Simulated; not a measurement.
# FGeH3OS: one molecule under many settings

How do the results and run time of FGeH3OS respond when the settings are drawn wide?

The runs use an electronic-structure code, Gaussian basis; the settings change from run to run.

## Step 1: The molecule

An earlier PBE0-D4 in a triple-zeta def2 set relaxation fixed the geometry.

SMILES `[OH][GeH]([F])[SH]`, 7 atoms, charge 0, spin multiplicity 1.

Atoms are counted from 1 here; the program's logs count them from 0.

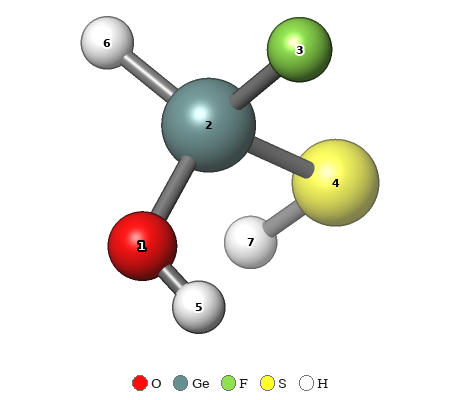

The geometry (oxygen red, germanium teal, fluorine green, sulfur yellow, hydrogen white); atoms are numbered from 1 in the order of the file.

Coordinates:

```mol
FGeH3OS
  3D, bonds by distance, orders not assigned

  7  6  0  0  0  0  0  0  0  0999 V2000
   -1.2895    0.6643    0.5806 O   0  0
    0.2918   -0.0926    0.4654 Ge  0  0
    0.2350   -1.6268    1.2673 F   0  0
    0.8043   -0.6545   -1.6025 S   0  0
   -1.9597    0.2074    0.0646 H   0  0
    1.2656    0.8168    1.2089 H   0  0
    0.7139    0.6173   -2.0301 H   0  0
  1  2  8  0
  2  3  8  0
  2  4  8  0
  1  5  8  0
  2  6  8  0
  4  7  8  0
M  END
```

## Step 2: B2PLYP/def2-mTZVPP

Options: atoms shaken by 0.03 Å, high accuracy.

File in.yaml:

```yaml
crystal:
  periodic: [false, false, false]
  atoms:
    - {symbol: O, position_ang: [-1.265980, 0.647088, 0.563187]}
    - {symbol: Ge, position_ang: [0.239854, -0.056232, 0.472804]}
    - {symbol: F, position_ang: [0.194809, -1.670662, 1.249072]}
    - {symbol: S, position_ang: [0.826057, -0.688943, -1.628030]}
    - {symbol: H, position_ang: [-1.923205, 0.206163, 0.084497]}
    - {symbol: H, position_ang: [1.256584, 0.880828, 1.185754]}
    - {symbol: H, position_ang: [0.718504, 0.612988, -2.037730]}
basis:
  gaussian: {orbitals: def2-mTZVPP}
hamiltonian: {xc: {name: B2PLYP}}
accuracy: high
```

Launch:

```console
> dft run in.yaml --threads 2 --pin off --events-out ev --progress --plain --max-ram 4352MiB
```

Output:

```text
Functional definition: B2PLYP
  name "B2PLYP"
  cite "Grimme, J. Chem. Phys. 124, 034108 (2006) doi:10.1063/1.2148954"
  cite "Becke, Phys. Rev. A 38, 3098 (1988) doi:10.1103/PhysRevA.38.3098"
  cite "Lee, Yang & Parr, Phys. Rev. B 37, 785 (1988) doi:10.1103/PhysRevB.37.785"
  parameter a = 0.53
  parameter c = 0.27
  exchange = (1 - a)*b88_x + a*exact_x
  correlation = (1 - c)*lyp_c + c*(mp2_os + mp2_ss)
2447 factors; integrals over basis functions are off by at most 4.4e-9 eV
mean field evaluation 1: about -72141.6528 eV, gradient 5.6e1 eV
mean field evaluation 2: about -72141.6624 eV, gradient 5.6e1 eV
mean field evaluation 4: about -72146.4795 eV, gradient 3.2e0 eV
mean field evaluation 8: about -72146.5064 eV, gradient 1.4e-1 eV
mean field evaluation 16: about -72146.5064 eV, gradient 4.3e-5 eV
mean field -72146.50640885 eV, -2651.3352078666 hartree, gradient 3.2e-8 eV, S^2 0.000000; 0 other end points of the search recorded, 0 dependent functions left out
16 core orbitals not correlated: weight in the atoms' cores, before any rotation towards them, 1.000 or more for the frozen orbitals, at most 0.000 for the correlated occupied ones
reference -72146.50643191 eV, -2651.3352087144 hartree; 18, 18 occupied and 92, 92 virtual orbitals, 2447 factors
second order -26.32287836 eV of doubles, -0.00000000 eV of singles
Total energy: -72153.61360907 eV, -2651.5963926575 hartree
```

Wall time 14 s (2 threads of Arm Neoverse V1, shared host); peak memory 0.53 GiB.

## Step 3: HSE06/def2-mTZVP

Set apart from the defaults: high accuracy.

File in.yaml:

```yaml
crystal:
  periodic: [false, false, false]
  atoms:
    - {symbol: O, position_ang: [-1.289487, 0.664279, 0.580561]}
    - {symbol: Ge, position_ang: [0.291797, -0.092554, 0.465439]}
    - {symbol: F, position_ang: [0.234985, -1.626831, 1.267323]}
    - {symbol: S, position_ang: [0.804296, -0.654462, -1.602451]}
    - {symbol: H, position_ang: [-1.959686, 0.207446, 0.064569]}
    - {symbol: H, position_ang: [1.265555, 0.816801, 1.208946]}
    - {symbol: H, position_ang: [0.713941, 0.617321, -2.030089]}
basis:
  gaussian: {orbitals: def2-mTZVP}
hamiltonian: {xc: {name: HSE06}}
accuracy: high
```

Same command.

Output:

```text
Functional definition: HSE06
  name "HSE06"
  cite "Heyd, Scuseria & Ernzerhof, J. Chem. Phys. 118, 8207 (2003) doi:10.1063/1.1564060"
  cite "Krukau, Vydrov, Izmaylov & Scuseria, J. Chem. Phys. 125, 224106 (2006) doi:10.1063/1.2404663"
  cite "Heyd & Scuseria, J. Chem. Phys. 120, 7274 (2004) doi:10.1063/1.1668634"
  cite "Ernzerhof & Perdew, J. Chem. Phys. 109, 3313 (1998) doi:10.1063/1.476928"
  cite "Perdew, Burke & Ernzerhof, Phys. Rev. Lett. 77, 3865 (1996) doi:10.1103/PhysRevLett.77.3865"
  parent pbe
  parameter a = 0.25
  parameter omega = 0.11/bohr
  # The whole range is PBE's own exchange, as in plane waves. The composition of these papers is wPBEh.
  exchange = pbe_x - a*pbe_x_sr(omega) + a*exact_x_sr(omega)
  correlation = pbe_c
2112 factors; integrals over basis functions are off by at most 4.5e-9 eV
111 factors; integrals over basis functions are off by at most 1.8e-9 eV
mean field evaluation 1: about -72148.2762 eV, gradient 6.5e1 eV
mean field evaluation 2: about -72129.9845 eV, gradient 1.2e2 eV
mean field evaluation 4: about -72154.4646 eV, gradient 7.6e0 eV
mean field evaluation 8: about -72154.7079 eV, gradient 8.3e-1 eV
mean field evaluation 16: about -72154.7093 eV, gradient 4.1e-5 eV
mean field -72154.70932495 eV, -2651.6366594733 hartree, gradient 4.7e-8 eV, S^2 0.000000; 0 other end points of the search recorded, 0 dependent functions left out
reference -72154.70932820 eV, -2651.6366595928 hartree; 34, 34 occupied and 76, 76 virtual orbitals, 2112 factors
Total energy: -72154.70932820 eV, -2651.6366595928 hartree
```

It took 8.5 s on 2 threads of Arm Neoverse V1, shared host; peak memory 0.46 GiB.

## Step 4: SVWN5/STO-3G

Options: a point charge of 1.00 e beside it.

Edit in.yaml of step 3 so:

```diff
@@ -11,4 +11,4 @@
 basis:
-  gaussian: {orbitals: def2-mTZVP}
-hamiltonian: {xc: {name: HSE06}}
-accuracy: high
+  gaussian: {orbitals: STO-3G, point_charges: [{charge: 1.00, position_ang: [6.137, 0.536, -0.713]}]}
+hamiltonian: {xc: {name: SVWN5}}
+output: {forces: true}
```

Same command.

Output:

```text
Functional definition: SVWN5
  name "SVWN5"
  cite "Dirac, Proc. Camb. Phil. Soc. 26, 376 (1930) doi:10.1017/S0305004100016108"
  cite "Slater, Phys. Rev. 81, 385 (1951) doi:10.1103/PhysRev.81.385"
  cite "Vosko, Wilk & Nusair, Can. J. Phys. 58, 1200 (1980) doi:10.1139/p80-159"
  exchange = slater_x
  correlation = vwn5_c
467 factors; integrals over basis functions are off by at most 3.0e-5 eV
mean field evaluation 1: about -71054.3115 eV, gradient 2.5e2 eV
mean field evaluation 2: about -71072.6679 eV, gradient 1.4e2 eV
mean field evaluation 4: about -71152.7199 eV, gradient 4.7e1 eV
mean field evaluation 8: about -71164.0673 eV, gradient 6.4e-1 eV
mean field evaluation 16: about -71164.0393 eV, gradient 8.5e-5 eV
mean field -71164.03933214 eV, -2615.2302087376 hartree, gradient 2.2e-5 eV, S^2 0.000000; 0 other end points of the search recorded, 0 dependent functions left out
the calculation of the forces begins
reference -71164.03934886 eV, -2615.2302093523 hartree; 34, 34 occupied and 6, 6 virtual orbitals, 467 factors
Total energy: -71164.03934886 eV, -2615.2302093523 hartree
Atom 0 at    -1.289487     0.664279     0.580561 Å, force     3.912123     1.521348     2.234059 eV/Å
Atom 1 at     0.291797    -0.092554     0.465439 Å, force    -0.502880     0.501289     0.919344 eV/Å
Atom 2 at     0.234985    -1.626831     1.267323 Å, force     0.019760     0.964664    -0.424885 eV/Å
Atom 3 at     0.804296    -0.654462    -1.602451 Å, force     0.116082    -0.457597     0.496021 eV/Å
Atom 4 at    -1.959686     0.207446     0.064569 Å, force    -2.088504    -2.020210    -2.011949 eV/Å
Atom 5 at     1.265555     0.816801     1.208946 Å, force    -1.388896    -1.094623    -0.978531 eV/Å
Atom 6 at     0.713941     0.617321    -2.030089 Å, force    -0.063286     0.604772    -0.228521 eV/Å
Dipole moment:    -0.164836     0.142848    -0.096796 e Å
```

Wall time 0.7 s (2 threads of Arm Neoverse V1, shared host).

Largest force 4.755 eV/Å, dipole 1.15 D.

## Step 5: B97M-V/cc-pVDZ

This run has atoms shaken by 0.15 Å, density fitting with def2-universal-jkfit.

File in.yaml:

```yaml
crystal:
  periodic: [false, false, false]
  atoms:
    - {symbol: O, position_ang: [-1.432875, 0.646234, 0.339495]}
    - {symbol: Ge, position_ang: [0.411735, -0.088950, 0.578959]}
    - {symbol: F, position_ang: [0.276303, -1.569828, 1.144709]}
    - {symbol: S, position_ang: [0.702919, -0.780098, -1.647846]}
    - {symbol: H, position_ang: [-1.863237, 0.157710, -0.211335]}
    - {symbol: H, position_ang: [1.355572, 0.747106, 1.315494]}
    - {symbol: H, position_ang: [0.585424, 0.634604, -2.007133]}
basis:
  gaussian: {orbitals: cc-pVDZ, fitting: {mean_field: def2-universal-jkfit}}
hamiltonian: {xc: {name: B97M-V}}
output: {forces: true}
```

Launched as before.

Output:

```text
Functional definition: B97M-V
  name "B97M-V"
  cite "Mardirossian & Head-Gordon, J. Chem. Phys. 142, 074111 (2015) doi:10.1063/1.4907719"
  cite "Becke, J. Chem. Phys. 107, 8554 (1997) doi:10.1063/1.475007"
  cite "Vydrov & Van Voorhis, J. Chem. Phys. 133, 244103 (2010) doi:10.1063/1.3521275"
  # Of w^i u^j: cxij and so on, Table III.
  parameter cx00 = 1.000
  parameter cx01 = 1.308
  parameter cx02 = 1.901
  parameter cx10 = 0.416
  parameter cx11 = 3.070
  parameter css00 = 1.000
  parameter css02 = -1.855
  parameter css10 = -5.668
  parameter css32 = -20.497
  parameter css42 = -20.364
  parameter cos00 = 1.000
  parameter cos01 = 1.573
  parameter cos03 = -6.298
  parameter cos10 = 2.535
  parameter cos32 = -6.427
  parameter b = 6.0
  parameter c = 0.01
  gx(w, u) = cx00 + cx01*u + cx02*u^2 + (cx10 + cx11*u)*w
  gss(w, u) = css00 + css02*u^2 + css10*w + (css32*w^3 + css42*w^4)*u^2
  gos(w, u) = cos00 + cos01*u + cos03*u^3 + cos10*w + cos32*w^3*u^2
  exchange = spin_sum(e_x_unif_s*gx(b97_w, b97_u_x))
  correlation = spin_sum(e_c_pw_mod_same_spin*gss(b97_w, b97_u_same))
      + integral(e_c_pw_mod_opposite_spin*gos(b97_w_opposite, b97_u_opposite)) + vv10(b, c)
602 factors; integrals over basis functions are off by at most 4.1e-1 eV
mean field evaluation 1: about -72143.7471 eV, gradient 6.4e1 eV
mean field evaluation 2: about -72067.5348 eV, gradient 1.7e2 eV
mean field evaluation 4: about -72150.7363 eV, gradient 1.5e1 eV
mean field evaluation 8: about -72151.2054 eV, gradient 1.6e-1 eV
mean field evaluation 16: about -72151.2055 eV, gradient 3.7e-5 eV
mean field -72151.20552388 eV, -2651.5078971591 hartree, gradient 3.7e-5 eV, S^2 0.000000; 0 other end points of the search recorded, 0 dependent functions left out
the calculation of the forces begins
reference -72151.20556972 eV, -2651.5078988434 hartree; 34, 34 occupied and 54, 54 virtual orbitals, 602 factors
Total energy: -72151.20556972 eV, -2651.5078988434 hartree
Atom 0 at    -1.432875     0.646234     0.339495 Å, force     7.391683     4.681644     6.898410 eV/Å
Atom 1 at     0.411735    -0.088950     0.578959 Å, force    -3.799539     5.089243    -5.967975 eV/Å
Atom 2 at     0.276303    -1.569828     1.144709 Å, force    -0.492020    -6.166010     3.180534 eV/Å
Atom 3 at     0.702919    -0.780098    -1.647846 Å, force     0.115390     3.017455     0.714389 eV/Å
Atom 4 at    -1.863237     0.157710    -0.211335 Å, force    -3.984114    -5.349308    -5.760778 eV/Å
Atom 5 at     1.355572     0.747106     1.315494 Å, force     0.601721     0.906185     0.693915 eV/Å
Atom 6 at     0.585424     0.634604    -2.007133 Å, force     0.166879    -2.179209     0.241504 eV/Å
Dipole moment:     0.284909     0.279956     0.122446 e Å
```

Wall time 7.5 s (2 threads of Arm Neoverse V1, shared host).

Largest force 11.142 eV/Å, dipole 2.01 D.

## Step 6: LC-wPBE/cc-pVTZ-DK

Options: density fitting with def2-universal-jkfit.

File in.yaml:

```yaml
crystal:
  periodic: [false, false, false]
  atoms:
    - {symbol: O, position_ang: [-1.289487, 0.664279, 0.580561]}
    - {symbol: Ge, position_ang: [0.291797, -0.092554, 0.465439]}
    - {symbol: F, position_ang: [0.234985, -1.626831, 1.267323]}
    - {symbol: S, position_ang: [0.804296, -0.654462, -1.602451]}
    - {symbol: H, position_ang: [-1.959686, 0.207446, 0.064569]}
    - {symbol: H, position_ang: [1.265555, 0.816801, 1.208946]}
    - {symbol: H, position_ang: [0.713941, 0.617321, -2.030089]}
basis:
  gaussian: {orbitals: cc-pVTZ-DK, fitting: {mean_field: def2-universal-jkfit}}
hamiltonian: {xc: {name: LC-wPBE}}
output: {forces: true}
```

The command is unchanged.

Output:

```text
Functional definition: LC-wPBE
  name "LC-wPBE"
  cite "Vydrov & Scuseria, J. Chem. Phys. 125, 234109 (2006) doi:10.1063/1.2409292"
  cite "Heyd & Scuseria, J. Chem. Phys. 120, 7274 (2004) doi:10.1063/1.1668634"
  cite "Ernzerhof & Perdew, J. Chem. Phys. 109, 3313 (1998) doi:10.1063/1.476928"
  cite "Perdew, Burke & Ernzerhof, Phys. Rev. Lett. 77, 3865 (1996) doi:10.1103/PhysRevLett.77.3865"
  parent pbe
  parameter omega = 0.4/bohr
  exchange = pbe_x_sr(omega) + exact_x_lr(omega)
  correlation = pbe_c
602 factors; integrals over basis functions are off by at most 1.1e0 eV
602 factors; integrals over basis functions are off by at most 4.0e-5 eV
mean field evaluation 1: about -72780.4357 eV, gradient 6.2e1 eV
mean field evaluation 2: about -72778.4839 eV, gradient 7.5e1 eV
mean field evaluation 4: about -72786.2355 eV, gradient 1.4e0 eV
mean field evaluation 8: about -72786.2439 eV, gradient 5.6e-2 eV
mean field evaluation 16: about -72786.2439 eV, gradient 5.7e-5 eV
mean field -72786.24389287 eV, -2674.8451267748 hartree, gradient 5.7e-5 eV, S^2 0.000000; 0 other end points of the search recorded, 0 dependent functions left out
the calculation of the forces begins
reference -72786.24389287 eV, -2674.8451267750 hartree; 34, 34 occupied and 145, 145 virtual orbitals, 602 factors
Total energy: -72786.24389287 eV, -2674.8451267750 hartree
Relativity: scalar
Atom 0 at    -1.289487     0.664279     0.580561 Å, force     0.293605    -0.214005    -0.083893 eV/Å
Atom 1 at     0.291797    -0.092554     0.465439 Å, force    -0.005683     0.110954    -0.015302 eV/Å
Atom 2 at     0.234985    -1.626831     1.267323 Å, force    -0.006303     0.177505    -0.086681 eV/Å
Atom 3 at     0.804296    -0.654462    -1.602451 Å, force    -0.110295     0.225820     0.321697 eV/Å
Atom 4 at    -1.959686     0.207446     0.064569 Å, force     0.035723     0.030066     0.034260 eV/Å
Atom 5 at     1.265555     0.816801     1.208946 Å, force    -0.219461    -0.223154    -0.190638 eV/Å
Atom 6 at     0.713941     0.617321    -2.030089 Å, force     0.012414    -0.107186     0.020557 eV/Å
Dipole moment:    -0.007035     0.341849    -0.267888 e Å
```

It took 5 s on 2 threads of Arm Neoverse V1, shared host.

Largest force 0.408 eV/Å, dipole 2.09 D.

[end of part 1 of 2]
